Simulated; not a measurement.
# MgBH2 (doublet): correlated methods under varied settings at scale of all distances = 2.369

Aim: run MgBH2 (doublet) at one geometry under a spread of methods and options, and see what each costs and gives.

Method: the settings change from run to run; program: unnamed code, Gaussian basis.

7 further runs of the same task are left out: 6 that didn't finish, 1 set aside as unsound or not needed. Runs told in other sessions of the task aren't counted.

## Step 1: The system

The geometry derives from a PBE0/def2-TZVP stationary point (not a proven minimum). All distances are scaled together.

4 atoms, charge 0, spin multiplicity 2.

Atoms are counted from 1 here; the program's logs count them from 0.

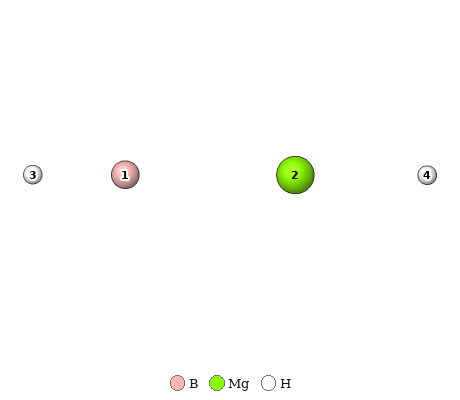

The structure; boron pink, magnesium green, hydrogen white; atoms are numbered from 1 in the order of the file.

## Step 2: MP2 on ROHF/6-31G*

Contents of in.yaml:

```yaml
crystal:
  periodic: [false, false, false]
  atoms:
    - {symbol: B, position_ang: [0.000000, 0.000000, 2.902878]}
    - {symbol: Mg, position_ang: [0.000000, 0.000000, -2.300765]}
    - {symbol: H, position_ang: [0.000000, 0.000000, 5.733525]}
    - {symbol: H, position_ang: [0.000000, 0.000000, -6.335639]}
basis:
  gaussian: {orbitals: "6-31G*"}
magnetization: {spin_polarized: false, initial_magnetization: 1}
correlation: {method: mp2, electrons: all}
scf: {lower_state_search: off}
```

Command:

```console
$ dft run in.yaml --threads 1 --pin off --events-out ev --progress --plain --max-ram 2393MiB
```

Log:

```text
Functional definition: HF
  name "HF"
  cite "Fock, Z. Phys. 61, 126 (1930) doi:10.1007/BF01340294"
  parent pbe
  exchange = exact_x
  correlation = 0
these checks for a lower state are left out or cut short: stability, starts, cluster_reference, orbital_swaps, neighbouring_geometries, increment
343 factors; integrals over basis functions are off by at most 4.4e-4 eV
mean field evaluation 1: about -6120.5430 eV, gradient 1.4e1 eV
mean field evaluation 2: about -6120.5500 eV, gradient 1.4e1 eV
mean field evaluation 4: about -6123.4805 eV, gradient 3.8e0 eV
mean field evaluation 8: about -6123.6731 eV, gradient 8.0e-1 eV
mean field evaluation 16: about -6123.6853 eV, gradient 2.3e-6 eV
mean field -6123.68527215 eV, -225.0412829686 hartree, gradient 3.6e-6 eV, S^2 0.750000; 0 other end points of the search recorded, 0 dependent functions left out
reference -6123.68527215 eV, -225.0412829686 hartree; 10, 9 occupied and 28, 29 virtual orbitals, 343 factors
second order -2.97637533 eV of doubles, -0.00055884 eV of singles
Total energy: -6126.66220632 eV, -225.1506832815 hartree
Checks for a lower state left out: stability, starts, cluster_reference, orbital_swaps, neighbouring_geometries, increment
```

Wall time 0.15 s (1 thread of AMD EPYC 9B14, shared host).

## Step 3: CCSD on ROHF/6-31G

in.yaml, as its differences from that of step 2:

```diff
@@ -8,5 +8,4 @@
 basis:
-  gaussian: {orbitals: "6-31G*"}
+  gaussian: {orbitals: 6-31G}
 magnetization: {spin_polarized: false, initial_magnetization: 1}
-correlation: {method: mp2, electrons: all}
-scf: {lower_state_search: off}
+correlation: {method: ccsd, electrons: outside_noble_gas}
```

Launched as before.

Log, shortened:

```text
Functional definition: HF
  name "HF"
  cite "Fock, Z. Phys. 61, 126 (1930) doi:10.1007/BF01340294"
  parent pbe
[...]
323 factors; integrals over basis functions are off by at most 3.0e-4 eV
[...]
mean field -6123.65723868 eV, -225.0402527577 hartree, gradient 1.9e-6 eV, S^2 0.750000; 8 other end points of the search recorded, 0 dependent functions left out
[...]
determinant -6123.65723868 eV, -225.0402527577 hartree, with singles and doubles -6127.92822744 eV, -225.1972086994 hartree
determinant -6118.87835221 eV, -224.8646319191 hartree, with singles and doubles -6125.32010486 eV, -225.1013619626 hartree
determinant -6116.30009817 eV, -224.7698828308 hartree, with singles and doubles -6120.04725963 eV, -224.9075884744 hartree
determinant -6123.06509566 eV, -225.0184919031 hartree, with singles and doubles -6127.91407237 eV, -225.1966885104 hartree
determinant -6123.06509566 eV, -225.0184919031 hartree, with singles and doubles -6127.92584897 eV, -225.1971212922 hartree
determinant -6123.65723868 eV, -225.0402527577 hartree, with singles and doubles -6127.92132862 eV, -225.1969551726 hartree
unrestricted determinant -6125.67350806 eV, -225.1143492907 hartree, S^2 1.6952
6 core orbitals not correlated: weight in the atoms' cores, before any rotation towards them, 1.000 or more for the frozen orbitals, at most 0.000 for the correlated occupied ones
reference -6123.65723868 eV, -225.0402527577 hartree; 4, 3 occupied and 16, 17 virtual orbitals, 323 factors
second order -2.30130431 eV of doubles, -0.00055518 eV of singles
cycle   1  -4.26408882 eV  change    1.1e-6 eV  update   6.5e-6
Total energy: -6127.92132750 eV, -225.1969551314 hartree
```

Run time: 1.3 s. Hardware: 1 thread of AMD EPYC 9B14, shared host.

From the report: correlation -4.2641 eV; T1 0.070; largest double amplitude 0.32.

## Step 4: CCSD on UHF/6-31G

in.yaml, as its differences from that of step 3:

```diff
@@ -9,3 +9,4 @@
   gaussian: {orbitals: 6-31G}
-magnetization: {spin_polarized: false, initial_magnetization: 1}
+magnetization: {spin_polarized: true, initial_magnetization: 1}
 correlation: {method: ccsd, electrons: outside_noble_gas}
+scf: {lower_state_search: off}
```

Launched as before.

Log, shortened:

```text
Functional definition: HF
  name "HF"
  cite "Fock, Z. Phys. 61, 126 (1930) doi:10.1007/BF01340294"
  parent pbe
[...]
323 factors; integrals over basis functions are off by at most 3.0e-4 eV
[...]
mean field -6125.67350806 eV, -225.1143492907 hartree, gradient 5.0e-6 eV, S^2 1.695200; 0 other end points of the search recorded, 0 dependent functions left out
6 core orbitals not correlated: weight in the atoms' cores, before any rotation towards them, 1.000 or more for the frozen orbitals, at most 0.000 for the correlated occupied ones
reference -6125.67350806 eV, -225.1143492907 hartree; 4, 3 occupied and 16, 17 virtual orbitals, 323 factors
second order -1.14391769 eV of doubles, -0.00000000 eV of singles
cycle   1  -1.64094428 eV  change   -5.0e-1 eV  update   9.7e-2
[...]
cycle  24  -2.25175996 eV  change    8.2e-6 eV  update   4.6e-6
Total energy: -6127.92526803 eV, -225.1970999430 hartree
Checks for a lower state left out: stability, starts, cluster_reference, orbital_swaps, neighbouring_geometries, increment
```

Wall time 0.24 s (1 thread of AMD EPYC 9B14, shared host).

From the report: ⟨S²⟩ of the determinant 1.695 (pure doublet: 0.75); correlation -2.2518 eV; T1 0.077; largest double amplitude 0.33. The determinant of CCSD (⟨S²⟩ 1.70) is far from a pure spin state, so its energy mixes those of several spin states; that is harmless only where they are near-degenerate.

## Step 5: MRCISD+Q(relaxed)(5,5)/6-31G

in.yaml, as its differences from that of step 4:

```diff
@@ -9,4 +9,3 @@
   gaussian: {orbitals: 6-31G}
-magnetization: {spin_polarized: true, initial_magnetization: 1}
-correlation: {method: ccsd, electrons: outside_noble_gas}
-scf: {lower_state_search: off}
+magnetization: {spin_polarized: false, initial_magnetization: 1}
+correlation: {method: fic_mrcisd_q_relaxed, electrons: outside_noble_gas, active_space: {window: {electrons: 5, orbitals: 5}}}
```

The command is unchanged.

Log, shortened:

```text
Functional definition: HF
  name "HF"
  cite "Fock, Z. Phys. 61, 126 (1930) doi:10.1007/BF01340294"
  parent pbe
[...]
323 factors; integrals over basis functions are off by at most 3.0e-4 eV
[...]
mean field -6123.65723868 eV, -225.0402527577 hartree, gradient 1.9e-6 eV, S^2 0.750000; 8 other end points of the search recorded, 0 dependent functions left out
reference -6123.65723868 eV, -225.0402527577 hartree; 10, 9 occupied and 16, 17 virtual orbitals, 323 factors
state -6126.43118305 eV, -225.1421933329 hartree
contracted CI cycle   1: correlation 0.00000000 eV, 0.0000000000 hartree, residual 5.29e0 eV
contracted CI cycle   2: correlation -1.39413913 eV, -0.0512336680 hartree, residual 1.51e0 eV
contracted CI cycle   3: correlation -1.47203372 eV, -0.0540962413 hartree, residual 8.13e-1 eV
contracted CI cycle   4: correlation -1.49023987 eV, -0.0547653051 hartree, residual 3.87e-1 eV
[...]
contracted CI cycle   4: correlation -1.62490739 eV, -0.0597142452 hartree, residual 2.04e-1 eV
contracted CI cycle   5: correlation -1.62655420 eV, -0.0597747642 hartree, residual 8.63e-2 eV
contracted CI cycle   6: correlation -1.62682523 eV, -0.0597847243 hartree, residual 3.71e-2 eV
contracted CI cycle   7: correlation -1.62688204 eV, -0.0597868124 hartree, residual 1.48e-2 eV
contracted CI cycle   8: correlation -1.62689454 eV, -0.0597872717 hartree, residual 1.17e-2 eV
contracted CI cycle   9: correlation -1.62690109 eV, -0.0597875125 hartree, residual 7.49e-3 eV
contracted CI cycle  10: correlation -1.62690359 eV, -0.0597876042 hartree, residual 3.18e-3 eV
contracted CI cycle  11: correlation -1.62690386 eV, -0.0597876140 hartree, residual 1.11e-3 eV
state -6125.90694185 eV, -225.1229278241 hartree; corrected -6127.69965898 eV, -225.1888089634 hartree
state -6126.43118305 eV, -225.1421933329 hartree; corrected -6128.08418132 eV, -225.2029398988 hartree
Total energy: -6128.08418132 eV, -225.2029398988 hartree
```

It took 1.7 s on 1 thread of AMD EPYC 9B14, shared host.

From the report: 48 determinants; active occupations 1.93, 1.51, 1.00, 0.49, 0.07.

## Step 6: CASSCF(1,7)/STO-3G

in.yaml, as its differences from that of step 5:

```diff
@@ -8,4 +8,4 @@
 basis:
-  gaussian: {orbitals: 6-31G}
+  gaussian: {orbitals: STO-3G}
 magnetization: {spin_polarized: false, initial_magnetization: 1}
-correlation: {method: fic_mrcisd_q_relaxed, electrons: outside_noble_gas, active_space: {window: {electrons: 5, orbitals: 5}}}
+correlation: {active_space: {window: {electrons: 1, orbitals: 7}}}
```

The command is unchanged.

Log:

```text
Functional definition: HF
  name "HF"
  cite "Fock, Z. Phys. 61, 126 (1930) doi:10.1007/BF01340294"
  parent pbe
  exchange = exact_x
  correlation = 0
162 factors; integrals over basis functions are off by at most 5.7e-5 eV
mean field evaluation 1: about -6028.6580 eV, gradient 1.2e1 eV
mean field evaluation 2: about -6028.6641 eV, gradient 1.2e1 eV
mean field evaluation 4: about -6039.0713 eV, gradient 6.6e0 eV
mean field evaluation 8: about -6034.1625 eV, gradient 8.2e0 eV
mean field evaluation 16: about -6039.2177 eV, gradient 7.1e-5 eV
mean field evaluation 32: about -6030.9056 eV, gradient 8.9e-3 eV
mean field evaluation 64: about -6035.1417 eV, gradient 5.5e0 eV
mean field evaluation 96: about -6019.9297 eV, gradient 1.4e1 eV
mean field evaluation 128: about -6039.0353 eV, gradient 3.4e0 eV
mean field -6039.21766429 eV, -221.9371556340 hartree, gradient 3.9e-6 eV, S^2 0.750000; 6 other end points of the search recorded, 0 dependent functions left out
reference -6039.21766429 eV, -221.9371556340 hartree; 10, 9 occupied and 6, 7 virtual orbitals, 162 factors
state -6039.21766429 eV, -221.9371556340 hartree
Total energy: -6039.21766429 eV, -221.9371556340 hartree
```

It took 0.27 s on 1 thread of AMD EPYC 9B14, shared host.

From the report: 7 determinants; active occupations 1.00, 0.00, 0.00, 0.00, 0.00, 0.00, 0.00. With so small a space the active step adds no correlation: the energy is the mean field's.

## Step 7: NEVPT2(3,5)/STO-3G

in.yaml, as its differences from that of step 6:

```diff
@@ -10,2 +10,3 @@
 magnetization: {spin_polarized: false, initial_magnetization: 1}
-correlation: {active_space: {window: {electrons: 1, orbitals: 7}}}
+correlation: {method: sc_nevpt2, electrons: outside_noble_gas, active_space: {window: {electrons: 3, orbitals: 5}, states: [{multiplicity: 2, weights: [1, 1]}]}}
+accuracy: high
```

Launched as before.

Log, shortened:

```text
Functional definition: HF
  name "HF"
  cite "Fock, Z. Phys. 61, 126 (1930) doi:10.1007/BF01340294"
  parent pbe
[...]
225 factors; integrals over basis functions are off by at most 2.3e-7 eV
[...]
mean field -6039.21763125 eV, -221.9371544197 hartree, gradient 9.0e-8 eV, S^2 0.750000; 6 other end points of the search recorded, 0 dependent functions left out
reference -6039.21763125 eV, -221.9371544197 hartree; 10, 9 occupied and 6, 7 virtual orbitals, 225 factors
state -6043.54663655 eV, -222.0962424300 hartree
state -6043.36764611 eV, -222.0896646530 hartree
state -6043.54663655 eV, -222.0962424300 hartree; corrected -6044.45605019 eV, -222.1296627648 hartree
state -6043.36764611 eV, -222.0896646530 hartree; corrected -6044.27313784 eV, -222.1229408601 hartree
WARN: 1 active orbitals are nearly empty or full. The corrections depend on them more than the energy does, and are more stable in an active space without them
Total energy: -6044.36459401 eV, -222.1263018125 hartree
```

Wall time 0.54 s (1 thread of AMD EPYC 9B14, shared host).

From the report: 24 determinants; active occupations (of the averaged states) 1.06, 1.00, 0.50, 0.44, 0.00. The report marks this result as in doubt.

## Step 8: CASSCF(3,9)/6-31G

Contents of in.yaml:

```yaml
crystal:
  periodic: [false, false, false]
  atoms:
    - {symbol: B, position_ang: [0.000000, 0.000000, 2.902878]}
    - {symbol: Mg, position_ang: [0.000000, 0.000000, -2.300765]}
    - {symbol: H, position_ang: [0.000000, 0.000000, 5.733525]}
    - {symbol: H, position_ang: [0.000000, 0.000000, -6.335639]}
basis:
  gaussian: {orbitals: 6-31G}
magnetization: {spin_polarized: false, initial_magnetization: 1}
correlation: {active_space: {window: {electrons: 3, orbitals: 9}, states: [{multiplicity: 2, weights: [0.5, 1, 0.5]}]}}
```

Launched as before.

Log, shortened:

```text
Functional definition: HF
  name "HF"
  cite "Fock, Z. Phys. 61, 126 (1930) doi:10.1007/BF01340294"
  parent pbe
[...]
524 factors; integrals over basis functions are off by at most 1.1e-7 eV
[...]
mean field -6123.65720034 eV, -225.0402513486 hartree, gradient 3.0e-6 eV, S^2 0.750000; 8 other end points of the search recorded, 0 dependent functions left out
reference -6123.65720034 eV, -225.0402513486 hartree; 10, 9 occupied and 16, 17 virtual orbitals, 524 factors
state -6125.91005724 eV, -225.1230423125 hartree
state -6125.57765217 eV, -225.1108266514 hartree
state -6125.57765217 eV, -225.1108266514 hartree
an earlier search ended where averaged states of different weights were degenerate, so these states were given the mean of their weights and the orbitals were optimised with it
Total energy: -6125.66075343 eV, -225.1138805667 hartree
```

Run time: 7.5 s. Hardware: 1 thread of AMD EPYC 9B14, shared host.

From the report: 324 determinants; active occupations (of the averaged states) 1.05, 1.00, 0.37, 0.37, 0.20, 0.00, 0.00, 0.00, 0.00.

## Step 9: CASCI(3,4)/6-31G

in.yaml, as its differences from that of step 8:

```diff
@@ -10,2 +10,5 @@
 magnetization: {spin_polarized: false, initial_magnetization: 1}
-correlation: {active_space: {window: {electrons: 3, orbitals: 9}, states: [{multiplicity: 2, weights: [0.5, 1, 0.5]}]}}
+hamiltonian: {pseudopotentials: {relativity: scalar}}
+correlation: {active_space: {window: {electrons: 3, orbitals: 4}, fixed_orbitals: true, states: [{multiplicity: 2, weights: [1, 0.5, 1]}, {multiplicity: 4, weights: [1]}], root: 0}}
+accuracy: high
+scf: {lower_state_search: light}
```

The command is unchanged.

Log, shortened:

```text
Functional definition: HF
  name "HF"
  cite "Fock, Z. Phys. 61, 126 (1930) doi:10.1007/BF01340294"
  parent pbe
[...]
550 factors; integrals over basis functions are off by at most 3.0e-8 eV
[...]
mean field -6131.48153059 eV, -225.3277901817 hartree, gradient 1.5e-8 eV, S^2 0.750000; 8 other end points of the search recorded, 0 dependent functions left out
reference -6131.48153059 eV, -225.3277901817 hartree; 10, 9 occupied and 16, 17 virtual orbitals, 550 factors
state -6131.57781515 eV, -225.3313285742 hartree
state -6128.80364160 eV, -225.2293795766 hartree
state -6128.10246557 eV, -225.2036118326 hartree
state -6128.75810771 eV, -225.2277062368 hartree
WARN: the results are in doubt because the space or a class takes a part of the degenerate orbitals at 0.4882 eV
Total energy: -6131.57781515 eV, -225.3313285742 hartree
Relativity: scalar
In doubt: the space or a class takes a part of the degenerate orbitals at 0.4882 eV
```

Wall time 0.39 s (1 thread of AMD EPYC 9B14, shared host).

From the report: 12 determinants; active occupations (of the averaged states) 1.28, 1.00, 0.43, 0.29. Mind the lines of doubt at the end of the log.

## Step 10: MP2 on UHF/def2-SVP

Contents of in.yaml:

```yaml
crystal:
  periodic: [false, false, false]
  atoms:
    - {symbol: B, position_ang: [0.000000, 0.000000, 2.902878]}
    - {symbol: Mg, position_ang: [0.000000, 0.000000, -2.300765]}
    - {symbol: H, position_ang: [0.000000, 0.000000, 5.733525]}
    - {symbol: H, position_ang: [0.000000, 0.000000, -6.335639]}
basis:
  gaussian: {orbitals: def2-SVP}
magnetization: {spin_polarized: true, initial_magnetization: 1}
correlation: {method: mp2, electrons: all}
```

Launched as before.

Log, shortened:

```text
Functional definition: HF
  name "HF"
  cite "Fock, Z. Phys. 61, 126 (1930) doi:10.1007/BF01340294"
  parent pbe
[...]
392 factors; integrals over basis functions are off by at most 7.0e-4 eV
[...]
mean field -6123.52692362 eV, -225.0354637674 hartree, gradient 1.3e-6 eV, S^2 1.701865; 22 other end points of the search recorded, 0 dependent functions left out
reference -6123.52692362 eV, -225.0354637674 hartree; 10, 9 occupied and 32, 33 virtual orbitals, 392 factors
second order -1.75828563 eV of doubles, -0.00000000 eV of singles
Total energy: -6125.28520925 eV, -225.1000795724 hartree
```

It took 1.1 s on 1 thread of AMD EPYC 9B14, shared host.

From the report: ⟨S²⟩ of the determinant 1.702 (pure doublet: 0.75). The determinant of MP2 (⟨S²⟩ 1.70) is far from a pure spin state, so its energy mixes those of several spin states; that is harmless only where they are near-degenerate.

## Step 11: The runs in one table

Where basis and cores are those of an earlier FCI/6-31G run (-6128.0084 eV), and the records show the same count of frozen orbitals and kind of state, the miss against it is given; a blank cell means that this couldn't be shown. † marks a result that the program doubts.

```csv
level,correlated,functions,energy (eV),from FCI (meV),time
MP2 on ROHF/6-31G*,all,38,-6126.6622,,0.15 s
CCSD on ROHF/6-31G,outside noble gas,26,-6127.9213,87.0,1.3 s
CCSD on UHF/6-31G,outside noble gas,26,-6127.9253,83.1,0.24 s
"MRCISD+Q(relaxed)(5,5)/6-31G",outside noble gas,26,-6128.0842,-75.8,1.7 s
"CASSCF(1,7)/STO-3G",,16,-6039.2177,,0.27 s
"NEVPT2(3,5)/STO-3G (mean of several states) †",outside noble gas,16,-6044.3646,,0.54 s
"CASSCF(3,9)/6-31G (mean of several states)",,26,-6125.6608,,7.5 s
"CASCI(3,4)/6-31G (lowest root of an average, relativity set) †",,26,-6131.5778,,0.39 s
MP2 on UHF/def2-SVP,all,42,-6125.2852,,1.1 s
```

## Step 12: Outcome

| quantity | value |
| --- | --- |
| runs | 9 |
| quickest | MP2 on ROHF/6-31G*, 0.15 s |
| slowest | CASSCF(3,9)/6-31G (mean of several states), 7.5 s |

What this shows: Total energies in different bases, with other cores or another treatment of relativity can't be set against each other. CASSCF(3,9)/6-31G (mean of several states) took 50 times as long as MP2 on ROHF/6-31G*; the jobs differ in more than the method. Among the correlated runs with a miss given, it spans -76 to +87 meV.
